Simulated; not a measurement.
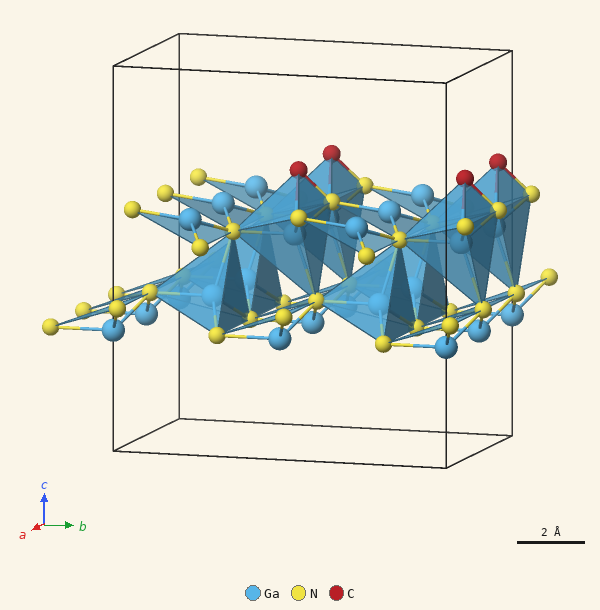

Fig. 1: The structure as given in the input (polyhedral view of the 2 × 2 repeat of the cell, with the vacuum cut short, seen slightly off an axis; polyhedra are completed across the faces of the cell). An atom can appear more than once, as a periodic image.

Geometry relaxation, with input and output: Ga₄CN₄ (part 1 of 3)

- system: Ga₄CN₄ (slab, 9 atoms in the cell)
- method: DFT PBE, scalar-relativistic, plane waves, PAW, PAW set soft_1, spin-polarised

The structure derives from an entry of the Crystallography Open Database. The input holds or restrains some coordinates. Forces given for the steps count only the free coordinates. Figures and captions count atoms from 1; the log counts them from 0 in places.

Input
```yaml
crystal:
  lattice:
    - [3.2186527183, 0.0, 0.0]
    - [0.0, 5.2434880756, 0.0]
    - [0.0, 0.0, 19.1910778357]
  atoms:
    - { symbol: Ga, position: [0.0, 0.0008659247, 0.20843019] }
    - { symbol: "N", position: [0.0, 0.6241340753, 0.20843019] }
    - { symbol: Ga, position: [0.5, 0.5008659247, 0.2568456576] }
    - { symbol: "N", position: [0.5, 0.1241340753, 0.2568456576] }
    - { symbol: Ga, position: [0.5, 0.9918618151, 0.3610150165] }
    - { symbol: "N", position: [0.5, 0.6214454689, 0.3602829978] }
    - { symbol: Ga, position: [0.0, 0.4623164221, 0.3897090822] }
    - { symbol: "N", position: [0.0, 0.115521964, 0.4007632037] }
    - { symbol: C, position: [0.1666666667, 0.9488552974, 0.4530423938], spin: 2.0 }
basis:
  ecutwfc: 420
kpoints:
  mp_grid: { grid: [8, 5, 1] }
hamiltonian:
  xc: pbe
  pseudopotentials: { kind: paw, paw: { folder: soft_1 } }
scf:
  occupations: { method: gaussian, width: 0.05 }
output:
  forces: true
  eigenvalues: true
  populations: true
  write_density: true
  write_potential: true
  elf: true
  volumetric_format: npy
magnetization:
  spin_polarized: true
relax:
  adjacent_minimum: "off"
  f_tol: 0.025
  max_steps: 16
  constraints: [{ sites: [0, 1, 2, 3, 4, 5, 6, 7] }, { sites: [8], fix: xy }]
efield:
  axis: 3
  dipole_correction: true
  ramp_width: 0.04
```

Machine: 4 threads of Intel Xeon (Sapphire Rapids), 32 GiB of memory available, shared host.

Command:
```bash
dft run input.yaml --threads 4 --pin off --max-ram 12288MiB --backend cpu --events-out ev --progress --plain --runs-dir out
```

The program's output
```
Engine: dft, x86_64-unknown-linux-gnu
Pseudopotentials: kind: paw
Pseudopotential: Ga, paw, valence charge 13, recommended cutoff 420 eV (normal), [file]
Pseudopotential: N, paw, valence charge 5, recommended cutoff 420 eV (normal), [file]
Pseudopotential: C, paw, valence charge 4, recommended cutoff 420 eV (normal), [file]
Functional definition: PBE
  parameter kappa = 0.804
  parameter beta = 0.06672455060314922
  exchange = pbe_x(kappa = kappa, mu = beta*pi^2/3)
  correlation = pbe_c(beta = beta)
Crystal: 9 atoms, lattice volume = 323.887 Å³
Basis set: ecut = 420 eV, 6387 PW (Γ), exchange–correlation on 48×72×270 points (8 copies of the dense FFT grid, shifted against one another)
Bands: 48, of which v1, the nominal top of the filled ones, is band 38 counted from 1 (37 counted from 0)
Symmetry: 1 space group operations
k-points: 21 of 40 (time reversal used)
Non-local potential: Ga, projectors of the file, l = 0: 2, l = 1: 2, l = 2: 3, l = 3: 1
Non-local potential: N, projectors of the file, l = 0: 2, l = 1: 2, l = 2: 1
Non-local potential: C, projectors of the file, l = 0: 2, l = 1: 2, l = 2: 1
PAW form: soft (Blöchl's): semilocal exchange-correlation on the pseudo side does not see the compensation charge
PAW one-centre angular grid: Ga, 590 points (default); XC on 64 Gauss nodes
PAW one-centre angular grid: N, 110 points (default); XC on 64 Gauss nodes
PAW one-centre angular grid: C, 110 points (default); XC on 64 Gauss nodes
Initial density: superposition of atomic densities (neutral atoms: chi_scale 0, normalization atom)
Starting moments: Σ|m| = 2 μB on 1 of 9 sites
Initial wavefunctions: pseudopotential atomic-orbital guess
Functional: x = pbe(κ = 0.804, μ = 0.2195149727645171), c = pbe(β = 0.06672455060314922)
SCF iter   1: F=—  HF=-16922.098711 eV  |F-HF|=—  |Δ(HF+E_count)|=         —  Δρ=4.53e-2 (↑4.53e-2 ↓4.46e-2)  dr2=3.29e1  dr2_m=1.97e-1  M=2.000 μB ∫|m|=2.031 μB  β_m=0.30  ethr=3.10e-3  p=-0.000 e·Å  D=-2.01e-6 V/Å  ΔV_dip=0.00 eV  dr2_dipole=3.00e-1  V_vac-E_F(+/−)=7.13/7.13 eV  ⟨swp⟩=6.8  Hψ=8725  notcnv=0  defer=7
efield: sawtooth ramp at fractional position 0.8107 (placed from the atoms, in the widest stretch of the axis that holds none; the zero of the levels goes with the place), width 0.0400; the density the first Hamiltonian is built on has a dipole p = -0.000 e·Å; the dipole correction subtracts the counter field D = -2.01e-6 V/Å, which shifts the + side's vacuum level by +0.00 eV against the − side's; the planar-averaged density in the ramp window peaks in size at 5.3e-6 e/Å³
preconditioner: auto → Resta (q_TF=auto, 2.143 Å⁻¹)  ε∞=2.4  [insulator: Δε(μ)=0.269 eV  Ē_g=15.033 eV  σ=0.050 eV  W_gap=1.00  n_scr=44 (ndim 8)  ℏωp=18.0 eV  f_vac=0.604  D(μ)=0.00/eV (n_scr^D=0)  ε∞_Penn≈2.4  vacuum switching on, ρ_ref=1.6e-2 e/Å³]
spin=Collinear: Resta preconditioning applied to the charge; magnetization (m = ρ↑ − ρ↓) channel mixes plain (no charge-response kernel on spin).
SCF iter   2: F=—  HF=-16914.396212 eV  |F-HF|=—  |Δ(HF+E_count)|=    7.70e0  Δρ=1.94e-2 (↑1.93e-2 ↓1.94e-2)  dr2=7.05e0  dr2_m=2.19e-1  M=1.430 μB ∫|m|=1.491 μB  β_m=0.30  ethr=3.10e-3  p=-0.166 e·Å  D=-9.26e-2 V/Å  ΔV_dip=1.78 eV  dr2_dipole=1.31e0  V_vac-E_F(+/−)=6.44/4.67 eV  ⟨swp⟩=3.1  Hψ=4549  notcnv=0  defer=153  κ⁻¹=1.0e0(r=1)
preconditioner: auto → LDOS  [metal: Δε(μ)=0.008 eV  Ē_g=15.281 eV  σ=0.050 eV  W_gap=0.09  n_scr=44 (ndim 8)  ℏωp=18.0 eV  f_vac=0.608  D(μ)=6.68/eV (n_scr^D=28)]
spin=Collinear: LDOS preconditioning applied to the charge; magnetization (m = ρ↑ − ρ↓) channel mixes plain (no charge-response kernel on spin).
SCF iter   3: F=—  HF=-16913.986491 eV  |F-HF|=—  |Δ(HF+E_count)|=   4.10e-1  Δρ=1.40e-2 (↑1.40e-2 ↓1.35e-2)  dr2=4.23e0  dr2_m=1.15e-1  M=1.527 μB ∫|m|=1.574 μB  β_m=0.30  ethr=3.10e-3  p=-0.143 e·Å  D=-7.99e-2 V/Å  ΔV_dip=1.53 eV  dr2_dipole=8.55e-1  V_vac-E_F(+/−)=6.14/4.61 eV  ⟨swp⟩=2.0  Hψ=2294  notcnv=0  defer=156  κ⁻¹=1.9e-2(r=2)
SCF iter   4: F=—  HF=-16913.486559 eV  |F-HF|=—  |Δ(HF+E_count)|=   5.00e-1  Δρ=7.66e-3 (↑7.66e-3 ↓6.17e-3)  dr2=3.95e-1  dr2_m=4.01e-2  M=1.847 μB ∫|m|=1.875 μB  β_m=0.30  ethr=3.10e-3  p=-0.060 e·Å  D=-3.32e-2 V/Å  ΔV_dip=0.64 eV  dr2_dipole=1.02e-2  V_vac-E_F(+/−)=5.40/4.76 eV  ⟨swp⟩=2.7  Hψ=3243  notcnv=0  defer=176  κ⁻¹=6.7e-4(r=3)
SCF iter   5: F=—  HF=-16913.497810 eV  |F-HF|=—  |Δ(HF+E_count)|=   1.13e-2  Δρ=3.80e-3 (↑3.80e-3 ↓3.37e-3)  dr2=1.52e-1  dr2_m=2.47e-2  M=1.769 μB ∫|m|=1.799 μB  β_m=0.30  ethr=5.19e-4  p=-0.086 e·Å  D=-4.79e-2 V/Å  ΔV_dip=0.92 eV  dr2_dipole=3.38e-2  V_vac-E_F(+/−)=5.37/4.45 eV  ⟨swp⟩=3.4  Hψ=3726  notcnv=0  defer=189  κ⁻¹=3.1e-4(r=4)
SCF iter   6: F=—  HF=-16913.507991 eV  |F-HF|=—  |Δ(HF+E_count)|=   1.02e-2  Δρ=2.53e-3 (↑2.53e-3 ↓2.32e-3)  dr2=1.30e-2  dr2_m=1.34e-2  M=1.851 μB ∫|m|=1.878 μB  β_m=1.00  ethr=1.99e-4  p=-0.071 e·Å  D=-3.98e-2 V/Å  ΔV_dip=0.76 eV  dr2_dipole=4.15e-4  V_vac-E_F(+/−)=5.18/4.41 eV  ⟨swp⟩=2.7  Hψ=2183  notcnv=0  defer=189  κ⁻¹=1.6e-4(r=5)
SCF iter   7: F=—  HF=-16913.532974 eV  |F-HF|=—  |Δ(HF+E_count)|=   2.50e-2  Δρ=7.29e-4 (↑6.84e-4 ↓7.29e-4)  dr2=2.34e-3  dr2_m=8.63e-4  M=1.873 μB ∫|m|=1.905 μB  β_m=0.30  ethr=1.71e-5  p=-0.074 e·Å  D=-4.14e-2 V/Å  ΔV_dip=0.79 eV  dr2_dipole=4.70e-5  V_vac-E_F(+/−)=5.15/4.36 eV  ⟨swp⟩=2.2  Hψ=4056  notcnv=0  defer=190  κ⁻¹=2.0e-5(r=6)
SCF iter   8: F=—  HF=-16913.534426 eV  |F-HF|=—  |Δ(HF+E_count)|=   1.45e-3  Δρ=4.79e-4 (↑4.62e-4 ↓4.79e-4)  dr2=7.34e-4  dr2_m=5.39e-4  M=1.875 μB ∫|m|=1.907 μB  β_m=1.20  ethr=3.08e-6  p=-0.074 e·Å  D=-4.13e-2 V/Å  ΔV_dip=0.79 eV  dr2_dipole=2.33e-5  V_vac-E_F(+/−)=5.14/4.35 eV  ⟨swp⟩=2.0  Hψ=2459  notcnv=0  defer=190
Mixer restart at iter 8: flushing history
spin-set hold released at iteration 8 (site moments contracting): the magnetisation degrees of freedom join the quasi-Newton model from the next iteration; the mixer history was flushed
SCF iter   9: F=—  HF=-16913.535506 eV  |F-HF|=—  |Δ(HF+E_count)|=   1.08e-3  Δρ=1.85e-4 (↑1.75e-4 ↓1.85e-4)  dr2=5.18e-4  dr2_m=2.39e-5  M=1.888 μB ∫|m|=1.922 μB  β_m=0.38  ethr=9.66e-7  p=-0.074 e·Å  D=-4.13e-2 V/Å  ΔV_dip=0.79 eV  dr2_dipole=2.51e-5  V_vac-E_F(+/−)=5.14/4.34 eV  ⟨swp⟩=2.2  Hψ=3435  notcnv=0  defer=190
density mixer auto → msr1: a metal under ldos (density of states about μ 0.54 of a free-electron gas's, 44 screened modes)
SCF iter  10: F=—  HF=-16913.535717 eV  |F-HF|=—  |Δ(HF+E_count)|=   2.11e-4  Δρ=1.49e-4 (↑1.30e-4 ↓1.49e-4)  dr2=2.86e-4  dr2_m=2.96e-5  M=1.895 μB ∫|m|=1.930 μB  β_m=0.69  ethr=6.81e-7  p=-0.074 e·Å  D=-4.14e-2 V/Å  ΔV_dip=0.79 eV  dr2_dipole=2.49e-5  V_vac-E_F(+/−)=5.13/4.34 eV  ⟨swp⟩=2.0  Hψ=2871  notcnv=0  defer=190
SCF iter  11: F=—  HF=-16913.535925 eV  |F-HF|=—  |Δ(HF+E_count)|=   2.08e-4  Δρ=4.06e-5 (↑4.06e-5 ↓3.63e-5)  dr2=3.63e-5  dr2_m=1.02e-6  M=1.895 μB ∫|m|=1.929 μB  β_m=0.80  ethr=3.76e-7  p=-0.075 e·Å  D=-4.17e-2 V/Å  ΔV_dip=0.80 eV  dr2_dipole=7.47e-7  V_vac-E_F(+/−)=5.12/4.32 eV  ⟨swp⟩=2.0  Hψ=3468  notcnv=0  defer=190
SCF iter  12: F=—  HF=-16913.535932 eV  |F-HF|=—  |Δ(HF+E_count)|=   7.50e-6  Δρ=3.28e-5 (↑3.28e-5 ↓2.38e-5)  dr2=1.34e-5  dr2_m=3.15e-7  M=1.895 μB ∫|m|=1.929 μB  β_m=0.75  ethr=2.06e-8  p=-0.075 e·Å  D=-4.17e-2 V/Å  ΔV_dip=0.80 eV  dr2_dipole=7.99e-7  V_vac-E_F(+/−)=5.12/4.32 eV  ⟨swp⟩=23.9  Hψ=23489  notcnv=0
SCF iter  13: F=-16913.535924 eV  HF=-16913.535933 eV  |F-HF|=8.64e-6  |Δ(HF+E_count)|=   7.57e-7  Δρ=2.40e-5 (↑2.40e-5 ↓1.74e-5)  dr2=1.10e-5  dr2_m=1.43e-7  M=1.895 μB ∫|m|=1.930 μB  ethr=1.76e-8  p=-0.075 e·Å  D=-4.17e-2 V/Å  ΔV_dip=0.80 eV  dr2_dipole=1.72e-6  V_vac-E_F(+/−)=5.12/4.32 eV  ⟨swp⟩=14.6  Hψ=20115  notcnv=0
SCF 1 converged in 13 iterations: F = -16913.535924 eV  dr2 = 1.10e-5
  greatest PAW one-centre occupation: 0.996 electrons in one spin orbital (limit 2), on the Ga atom at site 4 (counted from 0), in its partial waves of l = 2
relax step   1: F+E_penalty+E_count = -16913.53592445 eV  Δ(F+E_penalty+E_count) = +0.000e0 eV  max|allowed force component| = 6.618e-1 eV/Å  Δτ_max = 0.0000 Å  (13 SCF iters, dr2 threshold 1.56e-5 eV, accepted)
Initial density: handed on by an earlier stage of this run
Starting moments: Σ|m| = 2 μB on 1 of 9 sites; this step starts from the density that it was given
Initial wavefunctions: those handed on with the density
iter 1 solved again at ethr=3.34e-6 eV; its pass at ethr=3.10e-3 eV (dr2=2.54e-3 eV) is discarded
SCF iter   1: F=—  HF=-16913.545152 eV  |F-HF|=—  |Δ(HF+E_count)|=         —  Δρ=6.10e-4 (↑4.33e-4 ↓6.10e-4)  dr2=2.68e-3  dr2_m=2.98e-4  M=1.896 μB ∫|m|=1.930 μB  β_m=1.20  ethr=3.34e-6  p=-0.075 e·Å  D=-4.17e-2 V/Å  ΔV_dip=0.80 eV  dr2_dipole=2.30e-5  V_vac-E_F(+/−)=5.11/4.31 eV  ⟨swp⟩=2.0  Hψ=5572  notcnv=0  defer=175
efield: sawtooth ramp at fractional position 0.8107 (handed on by an earlier solve), width 0.0400; the density the first Hamiltonian is built on has a dipole p = -0.075 e·Å; the dipole correction subtracts the counter field D = -4.17e-2 V/Å, which shifts the + side's vacuum level by +0.80 eV against the − side's; the planar-averaged density in the ramp window peaks in size at 5.4e-6 e/Å³
preconditioner: auto → LDOS  [metal: Δε(μ)=0.005 eV  Ē_g=15.244 eV  σ=0.050 eV  W_gap=0.06  n_scr=44 (ndim 8)  ℏωp=18.0 eV  f_vac=0.621  D(μ)=4.01/eV (n_scr^D=18)]
spin=Collinear: LDOS preconditioning applied to the charge; magnetization (m = ρ↑ − ρ↓) channel mixes plain (no charge-response kernel on spin).
SCF iter   2: F=—  HF=-16913.545334 eV  |F-HF|=—  |Δ(HF+E_count)|=   1.81e-4  Δρ=3.21e-4 (↑2.43e-4 ↓3.21e-4)  dr2=1.10e-3  dr2_m=1.17e-5  M=1.899 μB ∫|m|=1.933 μB  β_m=0.37  ethr=3.34e-6  p=-0.075 e·Å  D=-4.22e-2 V/Å  ΔV_dip=0.81 eV  dr2_dipole=6.43e-7  V_vac-E_F(+/−)=5.13/4.32 eV  ⟨swp⟩=2.0  Hψ=2536  notcnv=0  defer=175
density mixer auto → msr1: a metal under ldos (density of states about μ 0.54 of a free-electron gas's, 44 screened modes)
SCF iter   3: F=—  HF=-16913.545026 eV  |F-HF|=—  |Δ(HF+E_count)|=   3.08e-4  Δρ=2.20e-4 (↑1.93e-4 ↓2.20e-4)  dr2=2.99e-4  dr2_m=6.71e-5  M=1.902 μB ∫|m|=1.936 μB  β_m=0.68  ethr=1.45e-6  p=-0.077 e·Å  D=-4.29e-2 V/Å  ΔV_dip=0.82 eV  dr2_dipole=1.42e-5  V_vac-E_F(+/−)=5.14/4.32 eV  ⟨swp⟩=2.0  Hψ=2818  notcnv=0  defer=175
SCF iter   4: F=—  HF=-16913.545121 eV  |F-HF|=—  |Δ(HF+E_count)|=   9.48e-5  Δρ=7.80e-5 (↑4.56e-5 ↓7.80e-5)  dr2=6.07e-5  dr2_m=1.98e-6  M=1.904 μB ∫|m|=1.938 μB  β_m=0.83  ethr=3.94e-7  p=-0.078 e·Å  D=-4.38e-2 V/Å  ΔV_dip=0.84 eV  dr2_dipole=1.17e-6  V_vac-E_F(+/−)=5.15/4.31 eV  ⟨swp⟩=2.0  Hψ=3442  notcnv=0  defer=175
SCF iter   5: F=-16913.545131 eV  HF=-16913.545139 eV  |F-HF|=7.31e-6  |Δ(HF+E_count)|=   1.79e-5  Δρ=2.46e-5 (↑2.44e-5 ↓2.46e-5)  dr2=1.10e-5  dr2_m=1.66e-7  M=1.905 μB ∫|m|=1.940 μB  ethr=3.60e-8  p=-0.079 e·Å  D=-4.44e-2 V/Å  ΔV_dip=0.85 eV  dr2_dipole=5.48e-7  V_vac-E_F(+/−)=5.16/4.31 eV  ⟨swp⟩=19.2  Hψ=22014  notcnv=0
SCF 2 converged in 5 iterations: F = -16913.545131 eV  dr2 = 1.10e-5
relax step   2: F+E_penalty+E_count = -16913.54513129 eV  Δ(F+E_penalty+E_count) = -9.207e-3 eV  max|allowed force component| = 4.843e-1 eV/Å  Δτ_max = 0.0161 Å  (5 SCF iters, dr2 threshold 2.74e-5 eV, accepted)
```
